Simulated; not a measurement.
# TaHBr2: a trial structure relaxed, part 2 of 4

The task: take a trial cell of TaHBr2 to zero force and stress.

DFT PBE, scalar-relativistic, plane waves, PAW. Earlier steps stand in the parts before.

### Step 4. A loose first relaxation

input.yaml

```yaml
crystal:
  lattice:
    - [4.18244786, 0.0, 0.0]
    - [-2.09122393, 3.62210609, 0.0]
    - [0.0, 0.0, 6.86964812]
  atoms:
    - { symbol: Ta, position: [0.66666667, 0.33333333, 0.99964863], spin: 1.0 }
    - { symbol: H, position: [0.0, 0.0, 0.49668854] }
    - { symbol: Br, position: [0.0, 0.0, 0.11781088] }
    - { symbol: Br, position: [0.66666667, 0.33333333, 0.63385195] }
basis:
  ecutwfc: 420
kpoints:
  mp_grid: { grid: [6, 6, 4] }
hamiltonian:
  xc: pbe
scf:
  occupations: { method: gaussian, width: 0.1 }
  lower_state_search: "off"
output:
  forces: true
  stress: true
  eigenvalues: true
  populations: true
magnetization:
  spin_polarized: true
relax:
  adjacent_minimum: "off"
  f_tol: 0.04
  max_steps: 70
  cell: { stress_tol: 0.4 }
```

Run with:

```sh
> dft run input.yaml --threads 1 --pin off --max-ram 2560MiB --backend cpu --events-out ev --progress --plain --runs-dir out
```

The program printed:

```text
Warning: RAYON_NUM_THREADS=1 ignored (pool sized by the plan → 1); use --threads N
Engine: dft, aarch64-unknown-linux-gnu
Pseudopotentials: kind: paw
Pseudopotential: Ta, paw, valence charge 13, recommended cutoff 420 eV (normal), Ta.paw
Pseudopotential: H, paw, valence charge 1, recommended cutoff 420 eV (normal), H.paw
Pseudopotential: Br, paw, valence charge 7, recommended cutoff 420 eV (normal), Br.paw
Functional definition: PBE
  parameter kappa = 0.804
  parameter beta = 0.06672455060314922
  exchange = pbe_x(kappa = kappa, mu = beta*pi^2/3)
  correlation = pbe_c(beta = beta)
Crystal: 4 atoms, lattice volume = 104.070 Å³
Basis set: ecut = 420 eV, 1985 PW (Γ), exchange–correlation on 60×60×96 points (8 copies of the dense FFT grid, shifted against one another)
Bands: 19, of which v1, the nominal top of the filled ones, is band 14 counted from 1 (13 counted from 0)
Symmetry: 6 space group operations
Space group: P3m1 (ITA 156), of the structure as read, at distance tolerance 4.7e-5 Å
Magnetic group: BNS 156.49 (UNI 1279), of the structure as read, at distance tolerance 4.7e-5 Å
k-points: 24 of 144 (time reversal used)
Non-local potential: Ta, projectors of the file, l = 0: 3, l = 1: 2, l = 2: 2, l = 3: 1
Non-local potential: H, projectors of the file, l = 0: 2, l = 1: 1
Non-local potential: Br, projectors of the file, l = 0: 2, l = 1: 2, l = 2: 2
PAW form: soft (Blöchl's): semilocal exchange-correlation on the pseudo side does not see the compensation charge
PAW one-centre angular grid: Ta, 590 points (default); XC on 64 Gauss nodes
PAW one-centre angular grid: H, 110 points (default); XC on 64 Gauss nodes
PAW one-centre angular grid: Br, 110 points (default); XC on 64 Gauss nodes
Starting moments: Σ|m| = 1 μB on 1 of 4 sites
Initial wavefunctions: pseudopotential atomic-orbital guess
Functional: x = pbe(κ = 0.804, μ = 0.2195149727645171), c = pbe(β = 0.06672455060314922)
SCF iter   1: F=—  HF=-15515.645494 eV  |F-HF|=—  |Δ(HF+E_count)|=         —  Δρ=5.91e-2 (↑4.61e-2 ↓5.91e-2)  dr2=3.92e1  dr2_m=1.29e-1  M=0.844 μB ∫|m|=0.862 μB  β_m=0.30  ethr=3.10e-3  ⟨swp⟩=6.0  Hψ=4826  notcnv=0
preconditioner: auto → Kerker (q_TF=auto, 2.192 Å⁻¹)  [metal: Δε(μ)=0.006 eV  Ē_g=7.238 eV  σ=0.100 eV  W_gap=0.03  n_scr=22 (ndim 8)  ℏωp=16.3 eV  f_vac=0.037  D(μ)=5.18/eV (n_scr^D=36)]
spin=Collinear: Kerker preconditioning applied to the charge; magnetization (m = ρ↑ − ρ↓) channel mixes plain (no charge-response kernel on spin).
SCF iter   2: F=—  HF=-15511.729154 eV  |F-HF|=—  |Δ(HF+E_count)|=    3.92e0  Δρ=2.04e-2 (↑1.66e-2 ↓2.04e-2)  dr2=3.77e0  dr2_m=7.15e-2  M=0.963 μB ∫|m|=0.982 μB  β_m=0.30  ethr=3.10e-3  ⟨swp⟩=3.0  Hψ=2346  notcnv=0  defer=14
SCF iter   3: F=—  HF=-15511.262176 eV  |F-HF|=—  |Δ(HF+E_count)|=   4.67e-1  Δρ=1.24e-2 (↑1.24e-2 ↓1.21e-2)  dr2=7.75e-1  dr2_m=4.36e-2  M=0.916 μB ∫|m|=0.937 μB  β_m=0.30  ethr=3.10e-3  ⟨swp⟩=2.2  Hψ=1537  notcnv=0  defer=7
SCF iter   4: F=—  HF=-15511.439266 eV  |F-HF|=—  |Δ(HF+E_count)|=   1.77e-1  Δρ=2.20e-2 (↑2.14e-2 ↓2.20e-2)  dr2=3.52e0  dr2_m=2.12e-2  M=0.934 μB ∫|m|=0.955 μB  β_m=1.00  ethr=2.77e-3  ⟨swp⟩=2.4  Hψ=1563  notcnv=0  defer=5
SCF iter   5: F=—  HF=-15511.116409 eV  |F-HF|=—  |Δ(HF+E_count)|=   3.23e-1  Δρ=7.65e-3 (↑6.90e-3 ↓7.65e-3)  dr2=4.22e-1  dr2_m=3.71e-3  M=1.052 μB ∫|m|=1.077 μB  β_m=1.00  ethr=2.77e-3  ⟨swp⟩=2.0  Hψ=1432  notcnv=0  defer=2
SCF iter   6: F=—  HF=-15511.088068 eV  |F-HF|=—  |Δ(HF+E_count)|=   2.83e-2  Δρ=2.28e-3 (↑2.28e-3 ↓1.77e-3)  dr2=2.25e-2  dr2_m=2.17e-3  M=1.156 μB ∫|m|=1.185 μB  β_m=1.00  ethr=1.51e-3  ⟨swp⟩=1.2  Hψ=936  notcnv=0  defer=4
SCF iter   7: F=—  HF=-15511.095183 eV  |F-HF|=—  |Δ(HF+E_count)|=   7.11e-3  Δρ=2.74e-3 (↑2.74e-3 ↓1.42e-3)  dr2=1.34e-2  dr2_m=2.01e-3  M=1.261 μB ∫|m|=1.292 μB  β_m=1.00  ethr=8.03e-5  ⟨swp⟩=2.1  Hψ=1485  notcnv=0  defer=4
SCF iter   8: F=—  HF=-15511.102842 eV  |F-HF|=—  |Δ(HF+E_count)|=   7.66e-3  Δρ=1.72e-3 (↑1.72e-3 ↓1.46e-3)  dr2=1.36e-3  dr2_m=2.21e-3  M=1.365 μB ∫|m|=1.397 μB  β_m=1.00  ethr=4.80e-5  ⟨swp⟩=2.3  Hψ=1337  notcnv=0  defer=4
SCF iter   9: F=—  HF=-15511.111445 eV  |F-HF|=—  |Δ(HF+E_count)|=   8.60e-3  Δρ=2.67e-3 (↑1.47e-3 ↓2.67e-3)  dr2=1.33e-2  dr2_m=3.10e-3  M=1.491 μB ∫|m|=1.522 μB  β_m=1.00  ethr=4.86e-6  ⟨swp⟩=2.0  Hψ=1343  notcnv=0  defer=4
SCF iter  10: F=—  HF=-15511.118192 eV  |F-HF|=—  |Δ(HF+E_count)|=   6.75e-3  Δρ=1.73e-3 (↑1.73e-3 ↓1.32e-3)  dr2=7.95e-4  dr2_m=2.11e-3  M=1.558 μB ∫|m|=1.591 μB  β_m=1.00  ethr=4.86e-6  ⟨swp⟩=2.6  Hψ=1531  notcnv=0  defer=4
SCF iter  11: F=—  HF=-15511.124891 eV  |F-HF|=—  |Δ(HF+E_count)|=   6.70e-3  Δρ=2.03e-3 (↑1.42e-3 ↓2.03e-3)  dr2=5.78e-3  dr2_m=2.51e-3  M=1.644 μB ∫|m|=1.677 μB  β_m=1.00  ethr=2.84e-6  ⟨swp⟩=2.1  Hψ=1311  notcnv=0  defer=4
SCF iter  12: F=—  HF=-15511.131354 eV  |F-HF|=—  |Δ(HF+E_count)|=   6.46e-3  Δρ=1.59e-3 (↑1.59e-3 ↓1.33e-3)  dr2=7.23e-4  dr2_m=1.92e-3  M=1.698 μB ∫|m|=1.731 μB  β_m=1.00  ethr=2.84e-6  ⟨swp⟩=2.4  Hψ=1539  notcnv=0  defer=4
SCF iter  13: F=—  HF=-15511.137658 eV  |F-HF|=—  |Δ(HF+E_count)|=   6.30e-3  Δρ=1.71e-3 (↑1.12e-3 ↓1.71e-3)  dr2=3.69e-3  dr2_m=1.78e-3  M=1.755 μB ∫|m|=1.789 μB  β_m=1.00  ethr=2.58e-6  ⟨swp⟩=2.2  Hψ=1362  notcnv=0  defer=4
SCF iter  14: F=—  HF=-15511.143019 eV  |F-HF|=—  |Δ(HF+E_count)|=   5.36e-3  Δρ=1.52e-3 (↑8.78e-4 ↓1.52e-3)  dr2=3.02e-3  dr2_m=1.27e-3  M=1.796 μB ∫|m|=1.831 μB  β_m=1.00  ethr=2.58e-6  ⟨swp⟩=2.0  Hψ=1392  notcnv=0  defer=4
SCF iter  15: F=—  HF=-15511.147008 eV  |F-HF|=—  |Δ(HF+E_count)|=   3.99e-3  Δρ=1.15e-3 (↑7.42e-4 ↓1.15e-3)  dr2=1.41e-3  dr2_m=7.88e-4  M=1.823 μB ∫|m|=1.859 μB  β_m=0.30  ethr=2.58e-6  ⟨swp⟩=2.0  Hψ=1358  notcnv=0  defer=5
Mixer restart at iter 15: flushing history
spin-set hold released at iteration 15 (site moments contracting): the magnetisation degrees of freedom join the quasi-Newton model from the next iteration; the mixer history was flushed
SCF iter  16: F=—  HF=-15511.148641 eV  |F-HF|=—  |Δ(HF+E_count)|=   1.63e-3  Δρ=1.06e-3 (↑7.44e-4 ↓1.06e-3)  dr2=1.17e-3  dr2_m=7.23e-4  M=1.830 μB ∫|m|=1.866 μB  β_m=0.31  ethr=2.58e-6  ⟨swp⟩=1.8  Hψ=1001  notcnv=0  defer=5
SCF iter  17: F=—  HF=-15511.152222 eV  |F-HF|=—  |Δ(HF+E_count)|=   3.58e-3  Δρ=8.61e-4 (↑5.67e-4 ↓8.61e-4)  dr2=1.38e-3  dr2_m=4.35e-4  M=1.857 μB ∫|m|=1.894 μB  β_m=0.61  ethr=2.58e-6  ⟨swp⟩=2.0  Hψ=1209  notcnv=0  defer=5
SCF iter  18: F=—  HF=-15511.154846 eV  |F-HF|=—  |Δ(HF+E_count)|=   2.62e-3  Δρ=4.35e-4 (↑3.17e-4 ↓4.35e-4)  dr2=9.59e-4  dr2_m=8.89e-5  M=1.897 μB ∫|m|=1.936 μB  β_m=0.88  ethr=2.58e-6  ⟨swp⟩=2.2  Hψ=1364  notcnv=0  defer=5
SCF iter  19: F=—  HF=-15511.155281 eV  |F-HF|=—  |Δ(HF+E_count)|=   4.34e-4  Δρ=1.43e-4 (↑8.64e-5 ↓1.43e-4)  dr2=6.54e-5  dr2_m=3.31e-6  M=1.928 μB ∫|m|=1.969 μB  β_m=0.94  ethr=2.58e-6  ⟨swp⟩=2.1  Hψ=1459  notcnv=0  defer=5
SCF iter  20: F=—  HF=-15511.155370 eV  |F-HF|=—  |Δ(HF+E_count)|=   8.98e-5  Δρ=3.51e-5 (↑3.51e-5 ↓3.14e-5)  dr2=1.64e-5  dr2_m=2.37e-7  M=1.923 μB ∫|m|=1.964 μB  β_m=0.97  ethr=2.34e-7  ⟨swp⟩=2.0  Hψ=1350  notcnv=0  defer=13
SCF iter  21: F=—  HF=-15511.155376 eV  |F-HF|=—  |Δ(HF+E_count)|=   5.76e-6  Δρ=1.63e-5 (↑1.63e-5 ↓1.19e-5)  dr2=2.12e-6  dr2_m=3.26e-8  M=1.925 μB ∫|m|=1.965 μB  β_m=0.99  ethr=5.86e-8  ⟨swp⟩=2.0  Hψ=1183  notcnv=0  defer=13
SCF iter  22: F=—  HF=-15511.155378 eV  |F-HF|=—  |Δ(HF+E_count)|=   1.95e-6  Δρ=5.23e-6 (↑5.13e-6 ↓5.23e-6)  dr2=2.08e-7  dr2_m=5.05e-9  M=1.925 μB ∫|m|=1.965 μB  β_m=0.99  ethr=7.58e-9  ⟨swp⟩=2.0  Hψ=1236  notcnv=0  defer=13
SCF iter  23: F=-15511.155378 eV  HF=-15511.155378 eV  |F-HF|=4.78e-8  |Δ(HF+E_count)|=   2.57e-7  Δρ=1.69e-6 (↑1.52e-6 ↓1.69e-6)  dr2=2.31e-8  dr2_m=2.43e-10  M=1.925 μB ∫|m|=1.965 μB  ethr=3.57e-10  ⟨swp⟩=7.2  Hψ=3992  notcnv=0
SCF 1 converged in 23 iterations: F = -15511.155378 eV  dr2 = 2.31e-8
relax step   1: F+E_penalty+E_count = -15511.15537843 eV  Δ(F+E_penalty+E_count) = +0.000e0 eV  max|allowed force component| = 1.329e0 eV/Å  Δτ_max = 0.0000 Å  P = -1.786 GPa  Ω = 104.070 Å³  (23 SCF iters, dr2 threshold 1.00e-7 eV, accepted)
[... from here on, the SCF cycles and remarks between the steps are left out ...]
relax step   2: F+E_penalty+E_count = -15511.58769907 eV  Δ(F+E_penalty+E_count) = -4.323e-1 eV  max|allowed force component| = 1.159e0 eV/Å  Δτ_max = 0.1776 Å  P = -1.281 GPa  Ω = 98.758 Å³  energy of the carried Pulay correction = +1.122e-3 eV  (22 SCF iters, dr2 threshold 4.00e-7 eV, accepted)
relax step   3: F+E_penalty+E_count = -15512.27059434 eV  Δ(F+E_penalty+E_count) = -6.829e-1 eV  max|allowed force component| = 5.811e-1 eV/Å  Δτ_max = 0.1948 Å  P = -4.453 GPa  Ω = 92.922 Å³  energy of the carried Pulay correction = +2.425e-3 eV  (14 SCF iters, dr2 threshold 4.00e-7 eV, accepted)
relax step   4: F+E_penalty+E_count = -15512.87868346 eV  Δ(F+E_penalty+E_count) = -6.081e-1 eV  max|allowed force component| = 4.279e-1 eV/Å  Δτ_max = 0.1035 Å  P = -4.132 GPa  Ω = 84.704 Å³  energy of the carried Pulay correction = +4.396e-3 eV  (14 SCF iters, dr2 threshold 4.00e-7 eV, accepted)
relax step   5: F+E_penalty+E_count = -15513.35302536 eV  Δ(F+E_penalty+E_count) = -4.743e-1 eV  max|allowed force component| = 3.497e-1 eV/Å  Δτ_max = 0.0513 Å  P = -2.111 GPa  Ω = 76.872 Å³  energy of the carried Pulay correction = +6.443e-3 eV  (14 SCF iters, dr2 threshold 4.00e-7 eV, accepted)
relax step   6: F+E_penalty+E_count = -15513.58282904 eV  Δ(F+E_penalty+E_count) = -2.298e-1 eV  max|allowed force component| = 3.675e-1 eV/Å  Δτ_max = 0.1986 Å  P = +2.362 GPa  Ω = 71.350 Å³  energy of the carried Pulay correction = +7.996e-3 eV  (11 SCF iters, dr2 threshold 4.00e-7 eV, accepted)
relax step   7: F+E_penalty+E_count = -15513.62215896 eV  Δ(F+E_penalty+E_count) = -3.933e-2 eV  max|allowed force component| = 8.539e-2 eV/Å  Δτ_max = 0.0508 Å  P = +1.402 GPa  Ω = 73.155 Å³  energy of the carried Pulay correction = +7.478e-3 eV  (11 SCF iters, dr2 threshold 4.00e-7 eV, accepted)
relax step   8: F+E_penalty+E_count = -15513.64164357 eV  Δ(F+E_penalty+E_count) = -1.948e-2 eV  max|allowed force component| = 2.995e-1 eV/Å  Δτ_max = 0.0729 Å  P = -1.036 GPa  Ω = 77.381 Å³  energy of the carried Pulay correction = +6.304e-3 eV  (12 SCF iters, dr2 threshold 4.00e-7 eV, accepted)
relax step   9: F+E_penalty+E_count = -15513.64998032 eV  Δ(F+E_penalty+E_count) = -8.337e-3 eV  max|allowed force component| = 7.383e-2 eV/Å  Δτ_max = 0.0520 Å  P = -0.027 GPa  Ω = 77.469 Å³  energy of the carried Pulay correction = +6.281e-3 eV  (10 SCF iters, dr2 threshold 4.00e-7 eV, accepted)
relax step  10: F+E_penalty+E_count = -15513.65098525 eV  Δ(F+E_penalty+E_count) = -1.005e-3 eV  max|allowed force component| = 3.387e-2 eV/Å  Δτ_max = 0.0203 Å  P = +0.168 GPa  Ω = 77.943 Å³  energy of the carried Pulay correction = +6.152e-3 eV  (10 SCF iters, dr2 threshold 3.41e-7 eV, accepted)
relax step  11: F+E_penalty+E_count = -15513.65656417 eV  Δ(F+E_penalty+E_count) = -5.579e-3 eV  max|allowed force component| = 3.308e-2 eV/Å  Δτ_max = 0.0000 Å  P = +0.259 GPa  Ω = 77.943 Å³  stress off target by 6.16e-1 GPa  SCF on the basis re-selected at this cell (its energy is not comparable with the rows above)  (6 SCF iters)
relax step  12: F+E_penalty+E_count = -15513.65837739 eV  Δ(F+E_penalty+E_count) = -1.813e-3 eV  max|allowed force component| = 1.983e-2 eV/Å  Δτ_max = 0.0226 Å  P = +0.053 GPa  Ω = 78.834 Å³  energy of the carried Pulay correction = -2.461e-4 eV  (10 SCF iters, dr2 threshold 4.00e-7 eV, accepted)
relax step  13: F+E_penalty+E_count = -15513.65980394 eV  Δ(F+E_penalty+E_count) = -1.427e-3 eV  max|allowed force component| = 3.848e-3 eV/Å  Δτ_max = 0.0450 Å  P = +0.060 GPa  Ω = 80.382 Å³  energy of the carried Pulay correction = -6.666e-4 eV  (12 SCF iters, accepted)
relax step  14: F+E_penalty+E_count = -15513.66054792 eV  Δ(F+E_penalty+E_count) = -7.440e-4 eV  max|allowed force component| = 3.668e-3 eV/Å  Δτ_max = 0.0000 Å  P = +0.065 GPa  Ω = 80.382 Å³  stress off target by 1.44e-1 GPa  SCF on the basis re-selected at this cell (its energy is not comparable with the rows above)  (6 SCF iters)
basis re-selected at this cell: Δ(F+E_penalty+E_count) = -7.440e-4 eV, ΔP = +0.005 GPa vs the last step (what re-selecting the basis moved, of the pressure what is left beyond the Pulay correction that the steps carried, after the strain that the cell walked since its last selection, with what the two solves' SCF thresholds leave and, on support functions, any second-order correction that the steps lacked; it is no measure of the basis error at this ecutwfc). This SCF's stress stands 1.44e-1 GPa from its target on what of the cell is left free (relax.cell.stress_tol is 4.00e-1 GPa) and its largest allowed force component is 3.67e-3 eV/Å (relax.f_tol is 4.00e-2 eV/Å): within both
SCF converged after 6 iterations
Magnetization: -0.0000 μB (14.0000 up, 14.0000 down)
Absolute magnetization: 0.0000 μB (∫|ρ↑−ρ↓|, with the PAW one-centre terms)
Spin contamination: 0.0000 ħ² per cell (⟨S²⟩ above its minimum at these occupations)
Per-site moments (μB) at R_I (Å): [(-1.0663911753808194e-7, 1.039118944163736), (1.6510199016393887e-7, 0.8181972889029846), (4.836006819078591e-8, 1.0870397527828035), (-2.195032939570557e-8, 0.8181972889029846)]
Free energy (F): -15513.660548 eV
Harris-Foulkes:  -15513.660548 eV  (|F-HF|=9.94e-9)
Internal energy: -15513.660548 eV  (E = F + TS)
E sigma→0 (E₀):  -15513.660548 eV
Entropy (-TS):   -0.000000 eV (-0.000 meV/atom)
Fermi energy:    9.134285 eV
--- Per-component energies (eV) ---
  E_band       = -243.090377
  E_kinetic    = 644.438366
  E_local      = -2104.840785  (includes V_loc(G=0)·N_el)
  E_nonlocal   = 155.915774
  E_hartree    = 809.355449
  E_xc         = -754.568643
  E_vxc        = -420.719725  (∫ρ·V_xc dr)
  E_paw        = -12890.377630  (= ΣΔE_a)
  E_vpaw       = -136.595076  (= ΣTr[D̂ρ^β])
  E_aug_tail   = -0.000762  (compensation charges beyond the density's cutoff)
  E_ewald      = -1373.582316
  E_smearing   = -0.000000  (= −TS)
  E_closure    = 0.000000  (closes the sum)
  Σ components = -15513.660548   (vs F -15513.660548, Δ=0.00e0)
--- Forces (eV/Å), atoms counted from 1 ---
  atom   1  Ta     0.00000000     0.00000000     0.00334680
  atom   2  H      0.00000000     0.00000000    -0.00366652
  atom   3  Br     0.00000000    -0.00000000     0.00083200
  atom   4  Br     0.00000000     0.00000000    -0.00050811
  max |Σ_I F_I| component: 4.18e-6 eV/Å
--- Stress (GPa, compression-positive) ---
        0.026394       0.000000      -0.000000
        0.000000       0.026394       0.000000
        0.000000       0.000000       0.143659
  P = ⅓ Tr σ = 0.0655 GPa (0.655 kbar)
--- Band table (eV; the first three rows and the last of 48) ---
  k-point 0 ↑: bands = ["-59.7089", "-26.5123", "-25.9168", "-25.9168", "-9.4572", "-9.1666", "1.0254", "2.4209", "5.2697", "5.2697", "6.2821", "6.2821", "6.3888", "8.7901", "9.4522", "9.4522", "10.6489", "10.8763", "10.8763"]
  k-point 1 ↑: bands = ["-59.7090", "-26.5123", "-25.9168", "-25.9168", "-9.4421", "-9.1836", "1.1491", "2.2442", "5.2687", "5.2687", "6.2837", "6.2837", "6.4417", "8.7486", "9.4533", "9.4533", "10.8734", "10.8734", "10.9129"]
  k-point 2 ↑: bands = ["-59.7090", "-26.5123", "-25.9168", "-25.9168", "-9.4248", "-9.2028", "1.3265", "2.0162", "5.2677", "5.2677", "6.2854", "6.2854", "6.4923", "8.7102", "9.4543", "9.4543", "10.8705", "10.8705", "11.2854"]
  k-point 23 ↓: bands = ["-59.6929", "-26.4549", "-26.1261", "-26.1105", "-8.1294", "-7.7383", "0.4616", "1.8094", "1.8125", "2.7361", "3.1551", "3.9446", "7.9685", "8.3581", "9.6286", "11.2214", "11.3799", "12.3590", "12.9700"]
--- Relaxed structure (12 steps of the walk, 12 accepted, 2 SCFs on fresh bases) ---
  F+E_penalty+E_count = -15513.66054792 eV   max|allowed force component| = 3.668e-3 eV/Å   (the final SCF, on the basis selected at the relaxed cell)
  cell:  # Å, volume = 80.3816 Å³
    - [3.300797102504818, 1.1759122693451148e-31, -3.424987192267324e-33]
    - [-1.650398551252409, 2.8585741435072403, 3.926678904717238e-18]
    - [-1.021970021032264e-31, 7.447297693714905e-18, 8.518992625980987]
  atoms:
    - { symbol: Ta, position: [0.6666666666666666, 0.3333333333333333, 0.9225792835581217] }
    - { symbol: H, position: [-6.94891134438276e-18, -1.3897822481970383e-17, 0.5623108763172039] }
    - { symbol: Br, position: [-8.605397679216246e-18, -1.7210795151637338e-17, 0.13623174318257586] }
    - { symbol: Br, position: [0.6666666666666666, 0.3333333333333333, 0.6268780969420991] }
--- Löwdin populations: 4 sites ---
  site symbol       q [e]    m [muB]
     0     Ta     12.8790    -0.0000
     1      H      0.9991     0.0000
     2     Br      6.9918     0.0000
     3     Br      6.8348    -0.0000
  spilling = 0.010547 (of n_electrons = 28.000000)
```

Wall time 3.3 min (1 thread of Arm Neoverse V1, shared host); peak memory 0.46 GiB.

The steps of the relaxation:

| step | E - E(step 1) (eV/cell) | largest force component (eV/Å) | pressure (GPa) | volume (Å³) |
| --- | --- | --- | --- | --- |
| 1 | 0.0000 | 1.3290 | -1.79 | 104.07 |
| 2 | -0.4323 | 1.1585 | -1.28 | 98.76 |
| 3 | -1.1152 | 0.5811 | -4.45 | 92.92 |
| 4 | -1.7233 | 0.4279 | -4.13 | 84.70 |
| 5 | -2.1976 | 0.3497 | -2.11 | 76.87 |
| 6 | -2.4275 | 0.3675 | 2.36 | 71.35 |
| 7 | -2.4668 | 0.0854 | 1.40 | 73.15 |
| 8 | -2.4863 | 0.2995 | -1.04 | 77.38 |
| 9 | -2.4946 | 0.0738 | -0.03 | 77.47 |
| 10 | -2.4956 | 0.0339 | 0.17 | 77.94 |
| 11 | -2.5012 | 0.0331 | 0.26 | 77.94 |
| 12 | -2.5030 | 0.0198 | 0.05 | 78.83 |
| 13 | -2.5044 | 0.0038 | 0.06 | 80.38 |
| 14 | -2.5052 | 0.0037 | 0.07 | 80.38 |

Step 1 is the start. Steps 11, 14 each repeat the geometry before them on a plane-wave basis chosen anew, so the energy can jump there without any move.

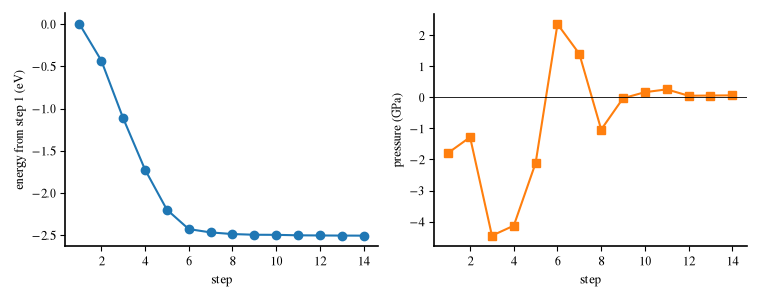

Energy and pressure along the relaxation.

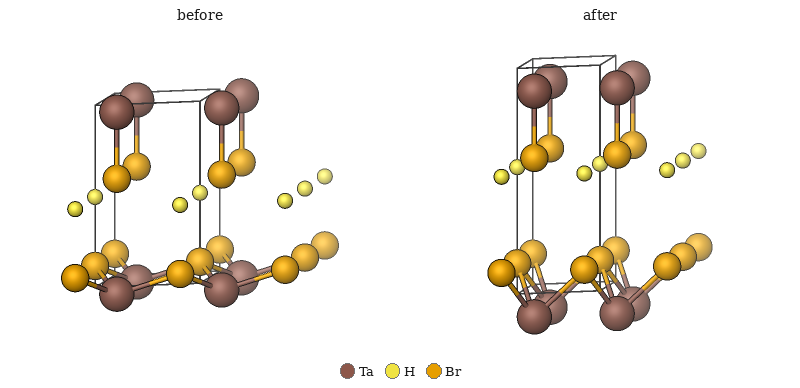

Before and after, at one scale.

|  | before | after | change |
| --- | --- | --- | --- |
| a (Å) | 4.182 | 3.301 | -21.1 % |
| b (Å) | 4.182 | 3.301 | -21.1 % |
| c (Å) | 6.870 | 8.519 | +24.0 % |
| volume (Å³/atom) | 26.02 | 20.10 | -22.8 % |
| shortest distance (Å) | 2.513 | 1.984 | -21.1 % |
| space group (0.01 Å) | P3m1 | P3m1 | same |

Forces and stress were held to the start's 6 operations: a distortion of lower symmetry was not tested.

Site by site:

```csv
atom,Löwdin electrons
Ta1,12.88
H2,1.00
Br3,6.99
Br4,6.83
```

The Löwdin counts miss 0.30 of the 28 electrons, which the atomic orbitals do not span, so they are no charges.

[end of part 2 of 4]
